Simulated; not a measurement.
# CH4MoO2S2: inputs that go wrong

Aim: try 3 inputs for CH4MoO2S2 as typed, read how each ends, and find what has to change.

Method: the settings change from run to run; program: unnamed code, Gaussian basis.

### 1 The molecule

The geometry comes from an earlier relaxation with PBE0-D4 in a triple-zeta def2 set; it is a stationary point, not always the lowest conformer. Mo takes a core potential in def2 sets; no spin-orbit term is included.

SMILES `C[O][Mo]([OH])(=[S])=[S]`, 10 atoms, charge 0, spin multiplicity 1.

Atoms are counted from 1 here; the program's logs count them from 0.

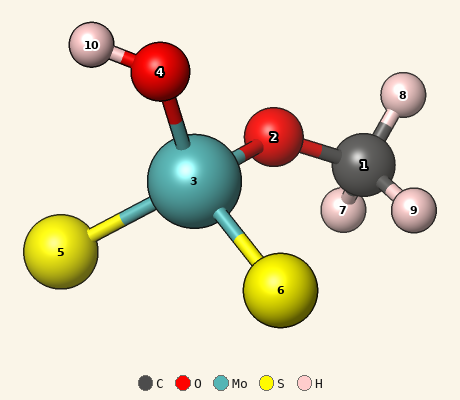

The structure; carbon dark grey, oxygen red, molybdenum teal, sulfur yellow, hydrogen pink; atoms are numbered from 1 in the order of the file.

As a file:

| atom | x (Å) | y (Å) | z (Å) |
| --- | --- | --- | --- |
| C1 | -0.0113 | -1.8367 | 0.4860 |
| O2 | -0.0168 | -0.6869 | -0.3205 |
| Mo3 | -0.1177 | 1.1323 | -0.1541 |
| O4 | 1.1680 | 1.9551 | -1.2237 |
| S5 | -2.0489 | 1.7748 | -0.6936 |
| S6 | 0.2264 | 1.6034 | 1.8664 |
| H7 | -1.0248 | -2.2418 | 0.5487 |
| H8 | 0.6460 | -2.5789 | 0.0274 |
| H9 | 0.3482 | -1.5958 | 1.4907 |
| H10 | 0.9141 | 2.4234 | -2.0245 |

### 2 Attempt 1

File in.yaml:

```yaml
crystal:
  periodic: [false, false, false]
  atoms:
    - {symbol: C, position_ang: [-0.011335, -1.836656, 0.486041]}
    - {symbol: O, position_ang: [-0.016759, -0.686943, -0.320473]}
    - {symbol: Mo, position_ang: [-0.117743, 1.132286, -0.154060]}
    - {symbol: O, position_ang: [1.167966, 1.955103, -1.223710]}
    - {symbol: S, position_ang: [-2.048933, 1.774788, -0.693570]}
    - {symbol: S, position_ang: [0.226372, 1.603416, 1.866389]}
    - {symbol: H, position_ang: [-1.024764, -2.241842, 0.548712]}
    - {symbol: H, position_ang: [0.645971, -2.578898, 0.027399]}
    - {symbol: H, position_ang: [0.348198, -1.595803, 1.490714]}
    - {symbol: H, position_ang: [0.914128, 2.423449, -2.024543]}
basis:
  gaussian: {orbitals: def2-mTZVP}
magnetization: {spin_polarized: true, initial_magnetization: 2}
hamiltonian: {xc: {name: HF}}
correlation: {method: mp2, frozen_orbitals: {C: 9}}
accuracy: high
```

Command:

```bash
dft run in.yaml --threads 4 --pin off --events-out ev --progress --plain --max-ram 11315MiB
```

The log of the run:

```text
Functional definition: HF
  name "HF"
  cite "Fock, Z. Phys. 61, 126 (1930) doi:10.1007/BF01340294"
  parent pbe
  exchange = exact_x
  correlation = 0
Error: "frozen_orbitals" has no count for O
```

It took 0.05 s on 4 threads of Arm Neoverse V1, shared host.

What is wrong: The program refused the input. Frozen orbitals are typed for one element alone, and the program wants a count for each. It also asks for charge 0 and multiplicity 3, another species or state than the molecule above. Cure: leave frozen_orbitals out, or give every element a count that its core really has, and set charge and spin to those of the species named.

### 3 Attempt 2

File in.yaml:

```yaml
crystal:
  periodic: [false, false, false]
  atoms:
    - {symbol: C, position_ang: [-0.024604, -1.818809, 0.497777]}
    - {symbol: O, position_ang: [-0.016283, -0.645567, -0.334074]}
    - {symbol: Mo, position_ang: [-0.149798, 1.145537, -0.195756]}
    - {symbol: O, position_ang: [1.168640, 1.929988, -1.188656]}
    - {symbol: S, position_ang: [-2.043264, 1.744006, -0.664660]}
    - {symbol: S, position_ang: [0.225588, 1.594582, 1.872705]}
    - {symbol: H, position_ang: [-1.017571, -2.223086, 0.532280]}
    - {symbol: H, position_ang: [0.623809, -2.637105, 0.061342]}
    - {symbol: H, position_ang: [0.318533, -1.561466, 1.467218]}
    - {symbol: H, position_ang: [0.871353, 2.390745, -2.022067]}
basis:
  gaussian: {orbitals: ANO-RCC-VTZP, final_grid: {core_spheres: 1, valence_spheres: 1, degree: 5}}
hamiltonian: {xc: {name: wB97M-V}}
scf: {lower_state_search: off}
output: {forces: true}
```

Launched as before.

The log of the run:

```text
Functional definition: wB97M-V
  name "wB97M-V"
  cite "Mardirossian & Head-Gordon, J. Chem. Phys. 144, 214110 (2016) doi:10.1063/1.4952647"
  cite "Becke, J. Chem. Phys. 107, 8554 (1997) doi:10.1063/1.475007"
  cite "Vydrov & Van Voorhis, J. Chem. Phys. 133, 244103 (2010) doi:10.1063/1.3521275"
  # Of w^i u^j: cxij and so on, Table III.
  parameter omega = 0.3/bohr
  parameter cx = 0.15
  parameter cx01 = 1.007
  parameter cx10 = 0.259
  parameter css00 = 0.443
  parameter css04 = -1.437
  parameter css10 = -4.535
  parameter css20 = -3.390
  parameter css43 = 4.278
  parameter cos00 = 1.000
  parameter cos10 = 1.358
  parameter cos20 = 2.924
  parameter cos21 = -8.812
  parameter cos60 = -1.390
  parameter cos61 = 9.142
  parameter b = 6.0
  parameter c = 0.01
  gx(w, u) = 1 - cx + cx01*u + cx10*w
  gss(w, u) = css00 + css04*u^4 + css10*w + css20*w^2 + css43*w^4*u^3
  gos(w, u) = cos00 + cos10*w + (cos20 + cos21*u)*w^2 + (cos60 + cos61*u)*w^6
  exchange = spin_sum(e_x_unif_sr(omega)*gx(b97_w, b97_u_x)) + cx*exact_x_sr(omega) + exact_x_lr(omega)
  correlation = spin_sum(e_c_pw_mod_same_spin*gss(b97_w, b97_u_same))
      + integral(e_c_pw_mod_opposite_spin*gos(b97_w_opposite, b97_u_opposite)) + vv10(b, c)
these checks for a lower state are left out or cut short: stability, starts, cluster_reference, orbital_swaps, neighbouring_geometries, increment
2233 factors; their error is unknown
464 factors; integrals over basis functions are off by at most 4.9e-6 eV
mean field evaluation 1: about -137079.4139 eV, gradient 6.7e1 eV
mean field evaluation 2: about -137061.8822 eV, gradient 1.3e2 eV
mean field evaluation 4: about -137086.8956 eV, gradient 1.1e1 eV
mean field evaluation 8: about -137062.5310 eV, gradient 1.0e2 eV
mean field evaluation 16: about -137073.6283 eV, gradient 1.2e-1 eV
mean field evaluation 32: about -137073.6284 eV, gradient 2.3e-5 eV
mean field -137073.62842696 eV, -5037.3629328484 hartree, gradient 6.5e-6 eV, S^2 0.000000; 0 other end points of the search recorded, 0 dependent functions left out
the calculation of the forces begins
reference -137073.62856896 eV, -5037.3629380669 hartree; 50, 50 occupied and 232, 232 virtual orbitals, 2233 factors
Total energy: -137073.62856896 eV, -5037.3629380669 hartree
Relativity: scalar
Atom 0 at    -0.024604    -1.818809     0.497777 Å, force     0.157076    -1.159217    -1.367479 eV/Å
Atom 1 at    -0.016283    -0.645567    -0.334074 Å, force    -0.674637     5.181719     1.912592 eV/Å
Atom 2 at    -0.149798     1.145537    -0.195756 Å, force     7.088378    -1.758350     3.857792 eV/Å
Atom 3 at     1.168640     1.929988    -1.188656 Å, force    -7.364249    -1.750128    -1.587414 eV/Å
Atom 4 at    -2.043264     1.744006    -0.664660 Å, force    -0.340704    -0.956514     0.157170 eV/Å
Atom 5 at     0.225588     1.594582     1.872705 Å, force    -1.533169    -1.205648    -6.381243 eV/Å
Atom 6 at    -1.017571    -2.223086     0.532280 Å, force     3.522788     1.840800    -0.085693 eV/Å
Atom 7 at     0.623809    -2.637105     0.061342 Å, force    -2.391091     3.509556     1.204335 eV/Å
Atom 8 at     0.318533    -1.561466     1.467218 Å, force    -1.068052    -0.813213    -2.313163 eV/Å
Atom 9 at     0.871353     2.390745    -2.022067 Å, force     2.603660    -2.889005     4.603103 eV/Å
Dipole moment:     0.139707    -0.573488    -0.322281 e Å
Checks for a lower state left out: stability, starts, cluster_reference, orbital_swaps, neighbouring_geometries, increment
```

Run time: 69 s. Hardware: 4 threads of Arm Neoverse V1, shared host; peak memory 2 GiB.

What is wrong: It ended without an error, which proves nothing about the input. The integration grid is far too coarse. Its coordinates are also moved off the relaxed structure (shortest distance 1.00 Å, against 0.96 Å), and have to be restored too. Its energy carries the error of the grid. Cure: drop final_grid and take the default grid.

### 4 Attempt 3

File in.yaml:

```yaml
crystal:
  periodic: [false, false, false]
  atoms:
    - {symbol: C, position_ang: [-0.011335, -1.836656, 0.486041]}
    - {symbol: O, position_ang: [-0.016759, -0.686943, -0.320473]}
    - {symbol: Mo, position_ang: [-0.117743, 1.132286, -0.154060]}
    - {symbol: O, position_ang: [1.167966, 1.955103, -1.223710]}
    - {symbol: S, position_ang: [-2.048933, 1.774788, -0.693570]}
    - {symbol: S, position_ang: [0.226372, 1.603416, 1.866389]}
    - {symbol: H, position_ang: [-1.024764, -2.241842, 0.548712]}
    - {symbol: H, position_ang: [0.645971, -2.578898, 0.027399]}
    - {symbol: H, position_ang: [0.348198, -1.595803, 1.490714]}
    - {symbol: H, position_ang: [0.914128, 2.423449, -2.024543]}
basis:
  gaussian: {orbitals: def2-SVPD}
total_charge: -3
magnetization: {spin_polarized: true, initial_magnetization: 1}
hamiltonian: {xc: {name: wB97}}
output: {forces: true}
```

Same command.

The log of the run:

```text
Functional definition: wB97
  name "wB97"
  cite "Chai & Head-Gordon, J. Chem. Phys. 128, 084106 (2008) doi:10.1063/1.2834918"
  cite "Becke, J. Chem. Phys. 107, 8554 (1997) doi:10.1063/1.475007"
  parameter omega = 0.4/bohr
  parameter cx1 = 1.13116
  parameter cx2 = -2.74915
  parameter cx3 = 12.0900
  parameter cx4 = -5.71642
  parameter css1 = -2.55352
  parameter css2 = 11.8926
  parameter css3 = -26.9452
  parameter css4 = 17.0927
  parameter cos1 = 3.99051
  parameter cos2 = -17.0066
  parameter cos3 = 1.07292
  parameter cos4 = 8.88211
  # The coefficients of nought are those of the uniform gas.
  exchange = spin_sum(e_x_unif_sr(omega)*poly(b97_u_x, 1, cx1, cx2, cx3, cx4)) + exact_x_lr(omega)
  correlation = spin_sum(e_c_pw_same_spin*poly(b97_u_same, 1, css1, css2, css3, css4))
      + integral(e_c_pw_opposite_spin*poly(b97_u_opposite, 1, cos1, cos2, cos3, cos4))
1641 factors; their error is unknown
734 factors; integrals over basis functions are off by at most 4.1e-5 eV
mean field evaluation 1: about -28662.4371 eV, gradient 7.7e1 eV
mean field evaluation 2: about -28395.2970 eV, gradient 2.3e2 eV
mean field evaluation 4: about -28696.3982 eV, gradient 3.4e1 eV
mean field evaluation 8: about -28703.0945 eV, gradient 2.0e0 eV
mean field evaluation 16: about -28703.9376 eV, gradient 1.9e0 eV
Error: SIGTERM received: run cancelled behind 28 evaluations of the mean field
```

Run time: 92 s. Hardware: 4 threads of Arm Neoverse V1, shared host.

Diagnosis: Time ran out. The charge is far from anything that the molecule holds. The typed spin has to follow the charge. It asks for charge -3; the species has 0. To mend it, type the charge that the molecule really has.

### 5 Summary

| attempt | level | ended | cause | time |
| --- | --- | --- | --- | --- |
| 1 | MP2/def2-mTZVP | refused | frozen orbitals are typed for one element alone, and the program wants a count for each | 0.05 s |
| 2 | wB97M-V/ANO-RCC-VTZP | converged | the integration grid is far too coarse | 69 s |
| 3 | wB97/def2-SVPD | timeout | the charge is far from anything that the molecule holds | 92 s |

In words: 1 refused, 1 converged, 1 timeout. A refusal costs next to no computing time. The dangerous case is the input that converges on a wrong geometry, charge, spin, basis or grid: often only a look at the input shows it.
